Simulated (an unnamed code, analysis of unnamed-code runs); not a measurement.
# Reproducing a measured vacancy formation: monovacancy in Cu

Aim: the vacancy formation of the monovacancy in Cu, to be set beside the measurement. Set-up: PBE-D3(BJ), 64-site cell, PBE-D3(BJ) lattice, 420 eV, k: 3x3x3 Gamma-centred. The model is a cell of 64 host atoms with 1 Cu taken out. The formation energy is the energy of the cell with the vacancy less that of the same number of atoms in the perfect cell.

What was measured. Vacancy formation energy: 1.28 eV (quoted in “Nonuniversal structure of point defects in face-centered cubic metals”, 2021, Pui-Wai Ma and S. L. Dudarev, quoting earlier work (1991)). Vacancy formation energy: 1.19 eV (quoted in “Vacancy-formation energies for fcc and bcc transition metals”, 1995, T. Korhonen, M. J. Puska, R. M. Nieminen, quoting earlier work (1992)). The runs below try to reproduce this.

Program: the unnamed code. Level of theory: plane-wave PAW DFT, PBE-D3(BJ); relaxation of all atoms of a defect supercell. Results are calculated unless marked as measured.

## (1) The starting structure

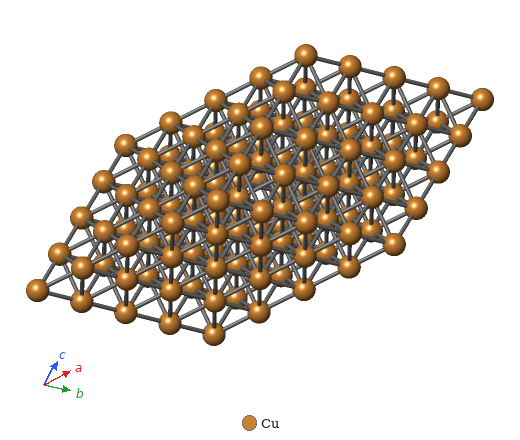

The cell as given, from a free direction (copper orange). Some periodic images of atoms are drawn too.

The cell holds 63 atoms: 63 Cu. Its edges and angles: a = 10.081 Å, b = 10.081 Å, c = 10.081 Å, α = 60.0°, β = 60.0°, γ = 60.0°. It derives from Cu (space group Fm-3m). Nearest the centre at fractional (0.500, 0.500, 0.500): Cu43 at 2.52 Å, Cu58 at 2.52 Å, Cu46 at 2.52 Å, Cu28 at 2.52 Å, Cu40 at 2.52 Å, Cu31 at 2.52 Å, Cu57 at 2.52 Å, Cu54 at 2.52 Å.

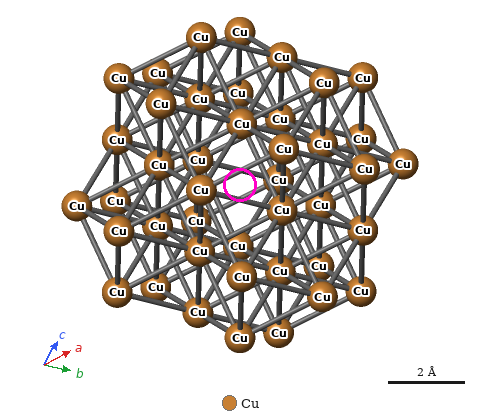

The atoms within 5 Å of the centre. A ring marks the centre wherever it is empty.

The host's primitive cell comes from a first run (plane-wave PAW DFT, PBE-D3(BJ); relaxation of the host's cell and atoms): vectors of 2.520, 2.520 and 2.520 Å. That is 11.32 Å³ an atom, 4.2 % under the diffraction cell's volume. The supercell is built on it.

## (2) Relaxation, charge 0

Every later number rests on the structure around the defect, so the atoms are relaxed at the host's lattice first.

relax/input.yaml

```yaml
relax:
  f_tol: 0.02
  max_steps: 80
  escape_saddle: false
crystal:
  lattice:
    - [0.0, 7.12817514, 7.12817514]
    - [7.12817514, 0.0, 7.12817514]
    - [7.12817514, 7.12817514, 0.0]
  atoms:
    - { symbol: Cu, position: [0.0, 0.0, 0.0] }
    - { symbol: Cu, position: [0.0, 0.0, 0.25] }
    - { symbol: Cu, position: [0.0, 0.0, 0.5] }
    - { symbol: Cu, position: [0.0, 0.0, 0.75] }
    - { symbol: Cu, position: [0.0, 0.25, 0.0] }
    - { symbol: Cu, position: [0.0, 0.25, 0.25] }
    - { symbol: Cu, position: [0.0, 0.25, 0.5] }
    - { symbol: Cu, position: [0.0, 0.25, 0.75] }
    - { symbol: Cu, position: [0.0, 0.5, 0.0] }
    - { symbol: Cu, position: [0.0, 0.5, 0.25] }
    - { symbol: Cu, position: [0.0, 0.5, 0.5] }
    - { symbol: Cu, position: [0.0, 0.5, 0.75] }
    - { symbol: Cu, position: [0.0, 0.75, 0.0] }
    - { symbol: Cu, position: [0.0, 0.75, 0.25] }
    - { symbol: Cu, position: [0.0, 0.75, 0.5] }
    - { symbol: Cu, position: [0.0, 0.75, 0.75] }
    - { symbol: Cu, position: [0.25, 0.0, 0.0] }
    - { symbol: Cu, position: [0.25, 0.0, 0.25] }
    - { symbol: Cu, position: [0.25, 0.0, 0.5] }
    - { symbol: Cu, position: [0.25, 0.0, 0.75] }
    - { symbol: Cu, position: [0.25, 0.25, 0.0] }
    - { symbol: Cu, position: [0.25, 0.25, 0.25] }
    - { symbol: Cu, position: [0.25, 0.25, 0.5] }
    - { symbol: Cu, position: [0.25, 0.25, 0.75] }
    - { symbol: Cu, position: [0.25, 0.5, 0.0] }
    - { symbol: Cu, position: [0.25, 0.5, 0.25] }
    - { symbol: Cu, position: [0.25, 0.5, 0.5] }
    - { symbol: Cu, position: [0.25, 0.5, 0.75] }
    - { symbol: Cu, position: [0.25, 0.75, 0.0] }
    - { symbol: Cu, position: [0.25, 0.75, 0.25] }
    - { symbol: Cu, position: [0.25, 0.75, 0.5] }
    - { symbol: Cu, position: [0.25, 0.75, 0.75] }
    - { symbol: Cu, position: [0.5, 0.0, 0.0] }
    - { symbol: Cu, position: [0.5, 0.0, 0.25] }
    - { symbol: Cu, position: [0.5, 0.0, 0.5] }
    - { symbol: Cu, position: [0.5, 0.0, 0.75] }
    - { symbol: Cu, position: [0.5, 0.25, 0.0] }
    - { symbol: Cu, position: [0.5, 0.25, 0.25] }
    - { symbol: Cu, position: [0.5, 0.25, 0.5] }
    - { symbol: Cu, position: [0.5, 0.25, 0.75] }
    - { symbol: Cu, position: [0.5, 0.5, 0.0] }
    - { symbol: Cu, position: [0.5, 0.5, 0.25] }
    - { symbol: Cu, position: [0.5, 0.5, 0.75] }
    - { symbol: Cu, position: [0.5, 0.75, 0.0] }
    - { symbol: Cu, position: [0.5, 0.75, 0.25] }
    - { symbol: Cu, position: [0.5, 0.75, 0.5] }
    - { symbol: Cu, position: [0.5, 0.75, 0.75] }
    - { symbol: Cu, position: [0.75, 0.0, 0.0] }
    - { symbol: Cu, position: [0.75, 0.0, 0.25] }
    - { symbol: Cu, position: [0.75, 0.0, 0.5] }
    - { symbol: Cu, position: [0.75, 0.0, 0.75] }
    - { symbol: Cu, position: [0.75, 0.25, 0.0] }
    - { symbol: Cu, position: [0.75, 0.25, 0.25] }
    - { symbol: Cu, position: [0.75, 0.25, 0.5] }
    - { symbol: Cu, position: [0.75, 0.25, 0.75] }
    - { symbol: Cu, position: [0.75, 0.5, 0.0] }
    - { symbol: Cu, position: [0.75, 0.5, 0.25] }
    - { symbol: Cu, position: [0.75, 0.5, 0.5] }
    - { symbol: Cu, position: [0.75, 0.5, 0.75] }
    - { symbol: Cu, position: [0.75, 0.75, 0.0] }
    - { symbol: Cu, position: [0.75, 0.75, 0.25] }
    - { symbol: Cu, position: [0.75, 0.75, 0.5] }
    - { symbol: Cu, position: [0.75, 0.75, 0.75] }
basis:
  ecutwfc: 420
  xc_grid: 2
hamiltonian:
  xc: pbe
  dispersion: d3bj
kpoints:
  mp_grid: { grid: [3, 3, 3] }
scf:
  occupations: { method: methfessel_paxton, width: 0.1 }
  max_iter: 120
output:
  forces: true
checkpoint:
  write: "../relax.run"
  compress: false
  write_wavefunctions: true
  write_every: 100000
```

Launch:

```
dft run input.yaml --threads 4 --pin off --max-ram 14131MiB --backend cpu --events-out ev --progress --plain --runs-dir out
```

Numbers of over 12 decimals in the logs are rounded to 6 here.

The log of the run:

```text
[... repeated set-up lines and file paths are left out, and long positions are rounded to six places ...]
Engine: dft, aarch64-unknown-linux-gnu
Pseudopotentials: kind: paw
Pseudopotential: Cu, paw, valence charge 19, recommended cutoff 420 eV (normal), Cu.paw
Functional definition: PBE
  parameter kappa = 0.804
  parameter beta = 0.066725
  exchange = pbe_x(kappa = kappa, mu = beta*pi^2/3)
  correlation = pbe_c(beta = beta)
Crystal: 63 atoms, lattice volume = 724.378 Å³
Basis set: ecut = 420 eV, 14163 PW (Γ), exchange–correlation on 144×144×144 points (8 copies of the dense FFT grid, shifted against one another)
Bands: 719, of which v1, the nominal top of the filled ones, is band 599 counted from 1 (598 counted from 0)
Symmetry: 48 space group operations
Space group: Fm-3m (ITA 225), of the structure as read, at distance tolerance 9.0e-5 Å
k-points: 4 of 27
Non-local potential: Cu, projectors of the file, l = 0: 3, l = 1: 2, l = 2: 3, l = 3: 1
PAW form: soft (Blöchl's): semilocal exchange-correlation on the pseudo side does not see the compensation charge
PAW one-centre angular grid: Cu, 590 points (default); XC on 64 Gauss nodes
Initial density: superposition of atomic densities (neutral atoms: chi_scale 0, normalization atom), corrected by the library's trained network
Initial wavefunctions: pseudopotential atomic-orbital guess
Functional: x = pbe(κ = 0.804, μ = 0.219515), c = pbe(β = 0.066725)
SCF iter   1: F=—  HF=-417421.500373 eV  |F-HF|=—  |Δ(HF+E_count)|=         —  Δρ=2.03e-3  dr2=4.50e-2  ethr=1.77e-3  ⟨swp⟩=5.0  Hψ=9869  notcnv=0  defer=170
preconditioner: auto → Kerker (q_TF=auto, 2.967 Å⁻¹)  [metal: Δε(μ)=0.035 eV  Ē_g=10.364 eV  σ=0.100 eV  W_gap=0.29  n_scr=330 (ndim 8)  ℏωp=36.3 eV  f_vac=0.007  D(μ)=14.06/eV (n_scr^D=64)]
SCF iter   2: F=—  HF=-417421.499952 eV  |F-HF|=—  |Δ(HF+E_count)|=   4.21e-4  S|Δr|=    0.00e0  Δρ=7.60e-4  dr2=1.41e-2  ethr=3.76e-6  ⟨swp⟩=2.0  Hψ=3332  notcnv=0  defer=254
SCF iter   3: F=—  HF=-417421.499763 eV  |F-HF|=—  |Δ(HF+E_count)|=   1.89e-4  S|Δr|=    0.00e0  Δρ=5.19e-4  dr2=6.26e-3  ethr=1.18e-6  ⟨swp⟩=2.0  Hψ=2547  notcnv=0  defer=254
SCF iter   4: F=—  HF=-417421.498552 eV  |F-HF|=—  |Δ(HF+E_count)|=   1.21e-3  S|Δr|=    0.00e0  Δρ=1.53e-4  dr2=5.19e-4  ethr=5.23e-7  ⟨swp⟩=2.0  Hψ=2933  notcnv=0  defer=254
SCF iter   5: F=—  HF=-417421.498533 eV  |F-HF|=—  |Δ(HF+E_count)|=   1.92e-5  S|Δr|=    0.00e0  Δρ=5.61e-5  dr2=4.07e-5  ethr=4.34e-8  ⟨swp⟩=2.0  Hψ=3815  notcnv=0  defer=254
SCF iter   6: F=—  HF=-417421.498535 eV  |F-HF|=—  |Δ(HF+E_count)|=   1.43e-6  S|Δr|=    0.00e0  Δρ=4.31e-5  dr2=1.08e-5  ethr=8.35e-10  ⟨swp⟩=4.2  Hψ=10079  notcnv=0
SCF iter   7: F=-417421.498531 eV  HF=-417421.498534 eV  |F-HF|=2.63e-6  |Δ(HF+E_count)|=   6.41e-7  S|Δr|=    0.00e0  Δρ=1.48e-5  dr2=2.98e-6  ethr=8.35e-10  ⟨swp⟩=3.2  Hψ=7714  notcnv=0
SCF 1 converged in 7 iterations: F = -417421.498531 eV  dr2 = 2.98e-6
  greatest PAW one-centre occupation: 1.000 electrons in one spin orbital (limit 2), on the Cu atom at site 57 (counted from 0), in its partial waves of l = 0
relax step   1: F+E_penalty+E_count = -417421.49853130 eV  Δ(F+E_penalty+E_count) = +0.000e0 eV  max|allowed force component| = 1.892e-1 eV/Å  Δτ_max = 0.0000 Å  (7 SCF iters, dr2 threshold 1.00e-5 eV, accepted)
[... the SCF cycles and remarks between the steps are left out from here to the last step ...]
relax step   2: F+E_penalty+E_count = -417421.53275387 eV  Δ(F+E_penalty+E_count) = -3.422e-2 eV  max|allowed force component| = 1.231e-1 eV/Å  Δτ_max = 0.0121 Å  (6 SCF iters, dr2 threshold 2.24e-6 eV, accepted)
relax step   3: F+E_penalty+E_count = -417421.55632315 eV  Δ(F+E_penalty+E_count) = -2.357e-2 eV  max|allowed force component| = 6.056e-3 eV/Å  Δτ_max = 0.0221 Å  (8 SCF iters, dr2 threshold 9.47e-7 eV, accepted)
iter 1 solved again at ethr=6.71e-11 eV; its pass at ethr=3.10e-3 eV (dr2=8.04e-7 eV) is discarded
SCF iter   1: F=—  HF=-417421.556379 eV  |F-HF|=—  |Δ(HF+E_count)|=         —  Δρ=1.19e-5  dr2=8.04e-7  ethr=6.71e-11  ⟨swp⟩=1.0  Hψ=7949  notcnv=0  defer=368
SCF iter   2: F=—  HF=-417421.556324 eV  |F-HF|=—  |Δ(HF+E_count)|=   5.53e-5  S|Δr|=    0.00e0  Δρ=3.29e-6  dr2=1.74e-7  ethr=6.71e-11  ⟨swp⟩=2.0  Hψ=4711  notcnv=0  defer=368
SCF iter   3: F=—  HF=-417421.556324 eV  |F-HF|=—  |Δ(HF+E_count)|=   1.09e-8  S|Δr|=    0.00e0  Δρ=2.51e-6  dr2=1.17e-7  ethr=8.35e-12  ⟨swp⟩=3.0  Hψ=6636  notcnv=0
SCF iter   4: F=-417421.556324 eV  HF=-417421.556324 eV  |F-HF|=1.20e-8  |Δ(HF+E_count)|=   2.20e-8  S|Δr|=    0.00e0  Δρ=1.03e-6  dr2=1.68e-8  ethr=8.35e-12  ⟨swp⟩=3.5  Hψ=6949  notcnv=0
SCF 4 converged in 4 iterations: F = -417421.556324 eV  dr2 = 1.68e-8
relax step   4: F+E_penalty+E_count = -417421.55632394 eV  Δ(F+E_penalty+E_count) = -7.889e-7 eV  max|allowed force component| = 6.045e-3 eV/Å  Δτ_max = 0.0000 Å  (4 SCF iters, accepted)
NSCF: frozen V_eff on 4 k-points
the band table was solved once a step of the walk had ended and its energy, with any forces and stress, was formed, with the checks that follow a solve (8368 applications of the Hamiltonian). They found nothing against the state; [...]
SCF converged after 4 iterations
Stability not checked: this state was not tested for a lower state beside it, because cold or Methfessel-Paxton smearing, or corrected tetrahedra, fill the levels in a way that the test cannot read (fill_not_monotonic; see scf.lower_state_search)
Free energy (F): -417421.556324 eV
Harris-Foulkes:  -417421.556324 eV  (|F-HF|=1.20e-8)
Internal energy: -417421.586879 eV  (E = F + TS)
E sigma→0 (E₀):  -417421.563963 eV
Entropy (-TS):   0.030555 eV (0.485 meV/atom)
Fermi energy:    17.265023 eV
--- Per-component energies (eV) ---
  E_band       = -22058.050757
  E_kinetic    = 18926.598937
  E_local      = -254219.396745  (includes V_loc(G=0)·N_el)
  E_nonlocal   = 24527.145119
  E_hartree    = 112208.320675
  E_xc         = -5663.973477
  E_vxc        = -7310.882401  (∫ρ·V_xc dr)
  E_paw        = -104725.570119  (= ΣΔE_a)
  E_vpaw       = -28398.196626  (= ΣTr[D̂ρ^β])
  E_aug_tail   = 0.015325  (compensation charges beyond the density's cutoff)
  E_ewald      = -208436.937793
  E_disp       = -37.788801  (pairwise vdW)
  E_smearing   = 0.030555  (= −TS)
  E_closure    = -0.000000  (closes the sum)
  Σ components = -417421.556324   (vs F -417421.556324, Δ=0.00e0)
--- Forces (eV/Å), atoms counted from 1 ---
  atom   1  Cu    -0.00000000     0.00000000     0.00000000
  atom   2  Cu     0.00123939     0.00123939    -0.00000000
  [... 24 atoms left out ...]
  atom  27  Cu    -0.00000000    -0.00303973    -0.00303973
  atom  28  Cu     0.00303973    -0.00000000    -0.00303973
  [... 2 atoms left out ...]
  atom  31  Cu     0.00303973    -0.00303973    -0.00000000
  [... 8 atoms left out ...]
  atom  40  Cu     0.00000000     0.00303973    -0.00303973
  [... 1 atom left out ...]
  atom  42  Cu    -0.00303973    -0.00303973    -0.00000000
  atom  43  Cu     0.00303973     0.00303973    -0.00000000
  [... 1 atom left out ...]
  atom  45  Cu    -0.00000000    -0.00303973     0.00303973
  [... 8 atoms left out ...]
  atom  54  Cu    -0.00303973     0.00303973     0.00000000
  [... 2 atoms left out ...]
  atom  57  Cu    -0.00303973     0.00000000     0.00303973
  atom  58  Cu     0.00000000     0.00303973     0.00303973
  [... 5 atoms left out ...]
  max |Σ_I F_I| component: 1.10e-17 eV/Å
--- Band table (eV) ---
  k-point 0: bands = ["-95.3492", "-95.3324", "-95.3297", "-95.3297", [... 711 left out ...] "30.2441", "30.2441", "30.2441", "30.2623"]
  k-point 1: bands = ["-95.3492", "-95.3317", "-95.3303", "-95.3296", [... 711 left out ...] "30.0941", "30.1140", "30.1752", "30.1752"]
  [... further k-points left out ...]
--- Relaxed structure (4 steps of the walk, 4 accepted, 0 SCFs on fresh bases) ---
  F+E_penalty+E_count = -417421.55632394 eV   max|allowed force component| = 6.045e-3 eV/Å
  atoms:
    - { symbol: Cu, position: [0, 0, 0] }
    - { symbol: Cu, position: [0, 0, 0.249674] }
    [... 24 atoms left out ...]
    - { symbol: Cu, position: [0.253400, 0.5, 0.500000] }
    - { symbol: Cu, position: [0.253400, 0.500000, 0.746600] }
    [... 2 atoms left out ...]
    - { symbol: Cu, position: [0.253400, 0.746600, 0.5] }
    [... 8 atoms left out ...]
    - { symbol: Cu, position: [0.500000, 0.253400, 0.746600] }
    [... 1 atom left out ...]
    - { symbol: Cu, position: [0.5, 0.5, 0.253400] }
    - { symbol: Cu, position: [0.5, 0.5, 0.746600] }
    [... 1 atom left out ...]
    - { symbol: Cu, position: [0.500000, 0.746600, 0.253400] }
    [... 8 atoms left out ...]
    - { symbol: Cu, position: [0.746600, 0.253400, 0.5] }
    [... 2 atoms left out ...]
    - { symbol: Cu, position: [0.746600, 0.500000, 0.253400] }
    - { symbol: Cu, position: [0.746600, 0.5, 0.500000] }
    [... 5 atoms left out ...]
```

It took 3.7 min on 4 threads of Arm Neoverse V2, shared host; peak memory 10 GiB.

Step by step:

```csv
step,energy less that of the first step (eV),largest force component (eV/Å)
1,0.0000,0.1892
2,-0.0342,0.1231
3,-0.0578,0.0061
4,-0.0578,0.0060
```

Forces are held to the 48 operations that the run works with; a distortion that breaks them can't arise in this run.

The atoms that moved most (Å):

```csv
atom,dx,dy,dz,length
Cu43,-0.024,-0.024,0.000,0.034
Cu31,-0.024,0.024,0.000,0.034
Cu54,0.024,-0.024,0.000,0.034
Cu46,-0.024,0.000,-0.024,0.034
Cu45,0.000,0.024,-0.024,0.034
Cu57,0.024,0.000,-0.024,0.034
Cu58,0.000,-0.024,-0.024,0.034
Cu42,0.024,0.024,0.000,0.034
```

The atoms nearest to the centre after the run:

| atom | distance (Å) |
| --- | --- |
| Cu43 | 2.486 |
| Cu31 | 2.486 |
| Cu58 | 2.486 |
| Cu46 | 2.486 |
| Cu54 | 2.486 |
| Cu57 | 2.486 |
| Cu45 | 2.486 |
| Cu28 | 2.486 |
| Cu40 | 2.486 |
| Cu42 | 2.486 |
| Cu27 | 2.486 |
| Cu39 | 2.486 |

Numbers from this step:

| Quantity | Value |
| --- | --- |
| free energy | -417421.5563 eV |
| smearing term TS | -0.03055 eV |

The relaxation ends 0.9 meV an atom lower, with a largest force component of 0.0060 eV/Å.

## (3) Defect-free supercell

The perfect cell is run with the same cutoff and k-points as the defect cell, so that sampling errors largely cancel in the difference.

This step: plane-wave PAW DFT, PBE-D3(BJ); single point of the defect-free supercell.

System of this step: The cell holds 64 atoms: 64 Cu. Cell: a = 10.081 Å, b = 10.081 Å, c = 10.081 Å, α = 60.0°, β = 60.0°, γ = 60.0°.

host/input.yaml

```yaml
crystal:
  lattice:
    - [0.0, 7.1281751422, 7.1281751422]
    - [7.1281751422, 0.0, 7.1281751422]
    - [7.1281751422, 7.1281751422, 0.0]
  atoms:
    - { symbol: Cu, position: [0.0, 0.0, 0.0] }
    - { symbol: Cu, position: [0.0, 0.0, 0.25] }
    - { symbol: Cu, position: [0.0, 0.0, 0.5] }
    - { symbol: Cu, position: [0.0, 0.0, 0.75] }
    - { symbol: Cu, position: [0.0, 0.25, 0.0] }
    - { symbol: Cu, position: [0.0, 0.25, 0.25] }
    - { symbol: Cu, position: [0.0, 0.25, 0.5] }
    - { symbol: Cu, position: [0.0, 0.25, 0.75] }
[... 50 atom lines left out ...]
    - { symbol: Cu, position: [0.75, 0.5, 0.5] }
    - { symbol: Cu, position: [0.75, 0.5, 0.75] }
    - { symbol: Cu, position: [0.75, 0.75, 0.0] }
    - { symbol: Cu, position: [0.75, 0.75, 0.25] }
    - { symbol: Cu, position: [0.75, 0.75, 0.5] }
    - { symbol: Cu, position: [0.75, 0.75, 0.75] }
basis:
  ecutwfc: 420
  xc_grid: 2
hamiltonian:
  xc: pbe
  dispersion: d3bj
kpoints:
  mp_grid: { grid: [3, 3, 3] }
scf:
  occupations: { method: methfessel_paxton, width: 0.1 }
  max_iter: 120
output:
  forces: true
```

The log of the run:

```text
[...]
Crystal: 64 atoms, lattice volume = 724.378 Å³
Basis set: ecut = 420 eV, 14163 PW (Γ), exchange–correlation on 144×144×144 points (8 copies of the dense FFT grid, shifted against one another)
Bands: 672, of which v1, the nominal top of the filled ones, is band 608 counted from 1 (607 counted from 0)
Symmetry: 3072 space group operations
[...]
k-points: 4 of 27
[...]
SCF iter   1: F=—  HF=-424048.895823 eV  |F-HF|=—  |Δ(HF+E_count)|=         —  Δρ=8.25e-4  dr2=1.25e-3  ethr=1.77e-3  ⟨swp⟩=3.8  Hψ=7237  notcnv=0  defer=73
[...]
SCF iter   5: F=-424048.905397 eV  HF=-424048.905397 eV  |F-HF|=1.62e-8  |Δ(HF+E_count)|=   1.11e-5  S|Δr|=    0.00e0  Δρ=8.33e-6  dr2=2.27e-7  ethr=5.96e-11  ⟨swp⟩=4.0  Hψ=9427  notcnv=0
SCF 1 converged in 5 iterations: F = -424048.905397 eV  dr2 = 2.27e-7
[...]
SCF converged after 5 iterations
[...]
Free energy (F): -424048.905397 eV
[...]
Internal energy: -424048.931242 eV  (E = F + TS)
E sigma→0 (E₀):  -424048.911858 eV
Entropy (-TS):   0.025845 eV (0.404 meV/atom)
Fermi energy:    17.641230 eV
[...]
```

It took 38 s on 4 threads; peak memory 7.3 GiB.

This step gave:

| Item | Value |
| --- | --- |
| free energy | -424048.9054 eV |
| smearing term TS | -0.02584 eV |

## (4) Summary of results

```yaml
energy_gained_by_relaxing_the_atoms: 0.06 eV
vacancy_formation_energy_at_fixed_volume_0_k: 1.58 eV
time_of_the_whole_chain: 4.4 min on 4 threads
```

In words: Vacancy formation energy: computed 1.58 eV, measured 1.28 eV and 1.19 eV; 0.30 eV above the nearest measurement. The calculation is for 0 K; measured enthalpies come from near the melting point and hold vibrational and anharmonic parts. Semilocal functionals misjudge the energy of a vacancy's internal surface; LDA and PBEsol usually give larger values than PBE.

[Logs are printed without paths, hosts, clocks, repeated set-up lines and the standing remarks that a program may print on its own settings, such as how far it seeks lower states.]

[Hosts, paths, dates, database ids (printed as entryN), source tags and the programs' standing remarks are cut or masked in the printed files.]

[For some hosts the program warned that the k-mesh of the response run may be too coarse for force constants and the static dielectric constant; such warnings are not shown here.]
